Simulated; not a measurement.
# MnSe seen along its three axes

MnSe, tetragonal, space group I4̄m2 (No. 119), a = 4.070 Å and c = 5.549 Å. The picture shows the structure after relaxing cell and atoms with PBEsol.

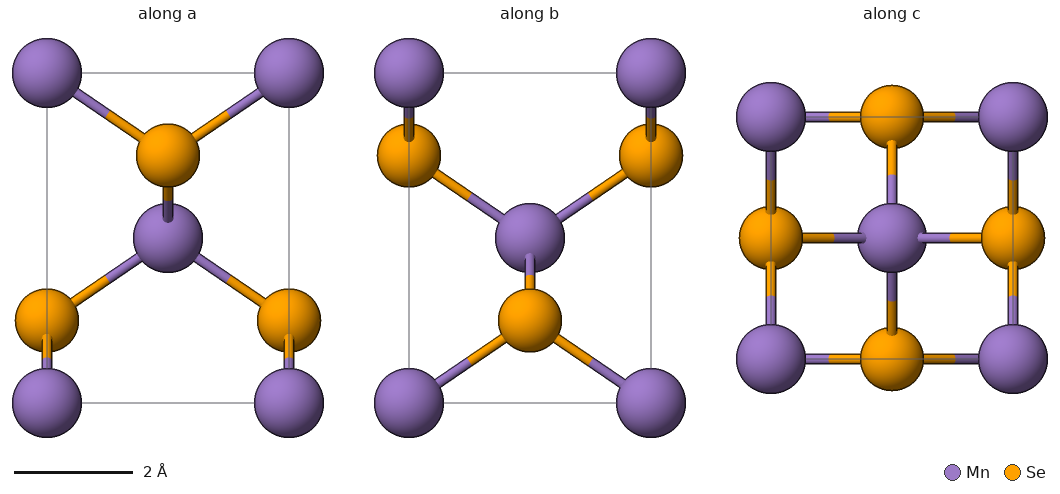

Down c the outline of the cell is a square, 4.07 Å on a side. The other two views show the cell's height c = 5.55 Å.

Atoms that lie behind one another merge in such a view: the 13 balls drawn show at 8 places down a, 8 places down b and 9 places down c.

Run time: 34 s on 4 threads of Arm Neoverse V1, shared host (cell relaxation, PBEsol, spin-polarised, MnSe, 4 atoms, k-mesh 8×8×6, cutoff 420 eV).
